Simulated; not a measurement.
# CH₃B₂FO: a short trajectory

What does CH₃B₂FO do in its first 30 fs with a Langevin thermostat, with the temperature set to 1500 K?

Computed with an electronic-structure code, Gaussian basis. Level: r2SCAN/6-31G*.

**1. The relaxed structure**

An earlier PBE0-D4/def2-TZVP relaxation fixed the geometry.

SMILES `BB1OC1F`, 8 atoms, charge 0, spin multiplicity 1.

Atoms are counted from 1 here; the program's logs count them from 0.

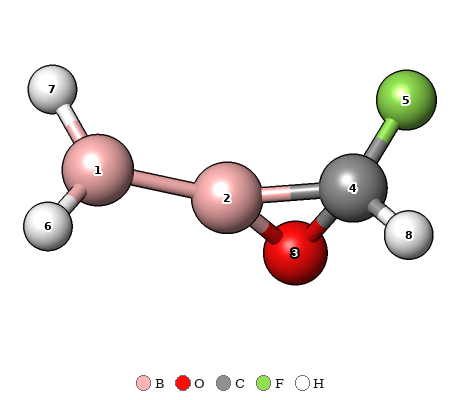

The structure; boron pink, oxygen red, carbon grey, fluorine green, hydrogen white; atoms are numbered from 1 in the order of the file.

**2. Dynamics**

Contents of in.yaml:

```yaml
crystal:
  periodic: [false, false, false]
  atoms:
    - {symbol: B, position_ang: [-0.769808, 0.394207, 1.438559]}
    - {symbol: B, position_ang: [0.050238, 0.242226, 0.025850]}
    - {symbol: O, position_ang: [0.935554, 0.823862, -0.818874]}
    - {symbol: C, position_ang: [0.519718, -0.468957, -1.240335]}
    - {symbol: F, position_ang: [1.508138, -1.391644, -1.174342]}
    - {symbol: H, position_ang: [-1.857961, 0.888330, 1.470275]}
    - {symbol: H, position_ang: [-0.332619, -0.052811, 2.456776]}
    - {symbol: H, position_ang: [0.038839, -0.492314, -2.213810]}
basis:
  gaussian: {orbitals: "6-31G*"}
hamiltonian: {xc: {name: r2SCAN}}
md: {timestep: 1 fs, n_steps: 30, ensemble: nvt_langevin, temperature: 1500, initial_velocities: maxwell_boltzmann, friction: 0.01, seed: 924}
```

Command:

```console
$ dft run in.yaml --threads 2 --pin off --events-out ev --progress --plain --max-ram 4352MiB
```

Standard output (excerpt; [...] marks lines left out):

```text
Functional definition: r2SCAN
  name "r2SCAN"
  cite "Furness, Kaplan, Ning, Perdew & Sun, J. Phys. Chem. Lett. 11, 8208 (2020) doi:10.1021/acs.jpclett.0c02405"
  cite "Furness, Kaplan, Ning, Perdew & Sun, J. Phys. Chem. Lett. 11, 9248 (2020) doi:10.1021/acs.jpclett.0c03077"
  parent r2scan
[...]
840 factors; their error is unknown
[...]
mean field -7196.93995474 eV, -264.4826650754 hartree, gradient 1.7e-5 eV, S^2 0.000000; 0 other end points of the search recorded, 0 dependent functions left out
[...]
reference -7196.93996061 eV, -264.4826652912 hartree; 18, 18 occupied and 63, 63 virtual orbitals, 840 factors
md step     0: t =     0.00 fs  T =  1312.5 K  F+E_penalty+E_count = -7196.93995474 eV  E_kin = 1.357230 eV  (29 SCF iters)
[...]
md step     7: t =     7.00 fs  T =   454.4 K  F+E_penalty+E_count = -7195.91331328 eV  E_kin = 0.469870 eV  (30 SCF iters)
[...]
md step    14: t =    14.00 fs  T =   928.8 K  F+E_penalty+E_count = -7196.56365978 eV  E_kin = 0.960490 eV  (31 SCF iters)
[...]
md step    21: t =    21.00 fs  T =   696.7 K  F+E_penalty+E_count = -7196.19598221 eV  E_kin = 0.720404 eV  (31 SCF iters)
[...]
md step    28: t =    28.00 fs  T =   999.6 K  F+E_penalty+E_count = -7196.15618593 eV  E_kin = 1.033619 eV  (31 SCF iters)
[...]
md step    29: t =    29.00 fs  T =  1098.4 K  F+E_penalty+E_count = -7196.19912775 eV  E_kin = 1.135865 eV  (31 SCF iters)
[...]
md step    30: t =    30.00 fs  T =  1187.3 K  F+E_penalty+E_count = -7196.32578675 eV  E_kin = 1.227720 eV  (49 SCF iters)
Total energy: -7196.32579280 eV, -264.4600950407 hartree
Atom 0 at    -0.749438     0.712465     1.491295 Å, force     0.585573     0.135096    -0.562343 eV/Å
Atom 1 at     0.200214     0.347040     0.095294 Å, force    -1.284205    -1.476065     0.586552 eV/Å
Atom 2 at     0.881232     0.848155    -0.920111 Å, force     0.865208    -0.124245    -1.052438 eV/Å
Atom 3 at     0.539606    -0.610121    -1.178057 Å, force    -0.766506     1.404498    -0.667728 eV/Å
Atom 4 at     1.673057    -1.403578    -1.096659 Å, force    -1.173033     0.717375    -0.433399 eV/Å
Atom 5 at    -1.846481     1.112637     1.122496 Å, force     0.306024    -0.220023     0.443106 eV/Å
Atom 6 at    -0.471098     0.648038     2.696747 Å, force    -0.234424    -0.090956    -1.028593 eV/Å
Atom 7 at    -0.055577    -0.639423    -2.241737 Å, force     1.701363    -0.345680     2.714843 eV/Å
Dipole moment:    -0.298694     0.004726     0.038247 e Å
```

It took 63 s on 2 threads of Arm Neoverse V1, shared host.

**3. The trajectory**

One row in 2; energies are counted from the first frame:

```csv
time (fs),T (K),potential (meV),C4–H8 (Å)
0.0,1312,0.0,1.086
2.0,1032,362.5,0.995
4.0,895,497.6,1.074
6.0,570,915.8,1.202
8.0,475,980.4,1.210
10.0,778,665.0,1.106
12.0,818,664.4,0.993
14.0,929,376.3,1.072
16.0,798,580.6,1.201
18.0,612,849.9,1.233
20.0,614,811.2,1.172
22.0,644,778.4,1.045
24.0,629,898.5,1.002
26.0,894,731.1,1.117
28.0,1000,783.8,1.223
30.0,1187,614.2,1.219
```

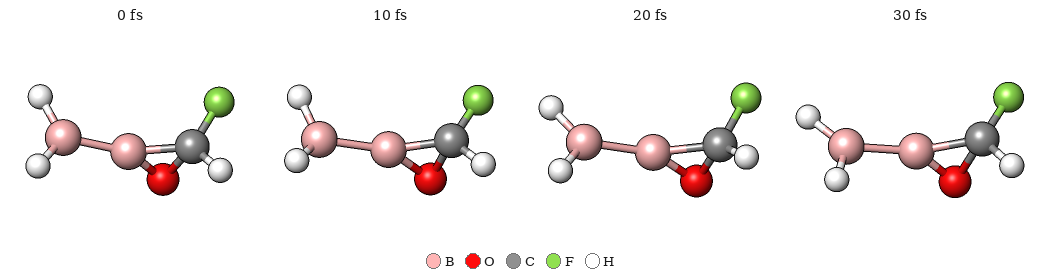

Four frames; sticks are those of the first frame.

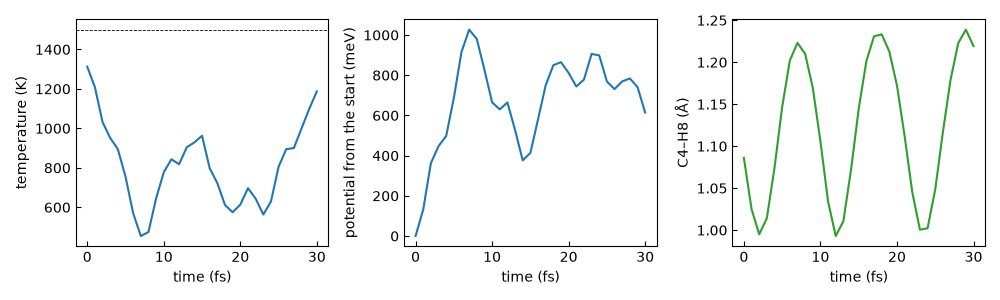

Temperature (the set value dashed), potential energy and the bond that swings most.

Positions (Å) and forces (eV/Å) at 30.0 fs:

```xyz
8

B    -0.749    0.712    1.491    0.586    0.135   -0.562
B     0.200    0.347    0.095   -1.284   -1.476    0.587
O     0.881    0.848   -0.920    0.865   -0.124   -1.052
C     0.540   -0.610   -1.178   -0.767    1.404   -0.668
F     1.673   -1.404   -1.097   -1.173    0.717   -0.433
H    -1.846    1.113    1.122    0.306   -0.220    0.443
H    -0.471    0.648    2.697   -0.234   -0.091   -1.029
H    -0.056   -0.639   -2.242    1.701   -0.346    2.715
```

**4. Results**

| quantity | value |
| --- | --- |
| length | 30 steps of 1.0 fs |
| temperature, first and last frame | 1312, 1187 K |
| temperature, second half | mean 794 K, from 563 to 1187 K |
| swing of the potential | 1027 meV |
| range of C4–H8 | 0.993 to 1.239 Å |

**Reading.** From 1312 K at the start the temperature swings between 454 and 1312 K: with 8 atoms there is no steady value. The first value differs from the one set because the log counts other degrees of freedom than the draw of velocities did. C4–H8 swings most, by 0.25 Å; no bond breaks. A run of 30 fs gives no averages.
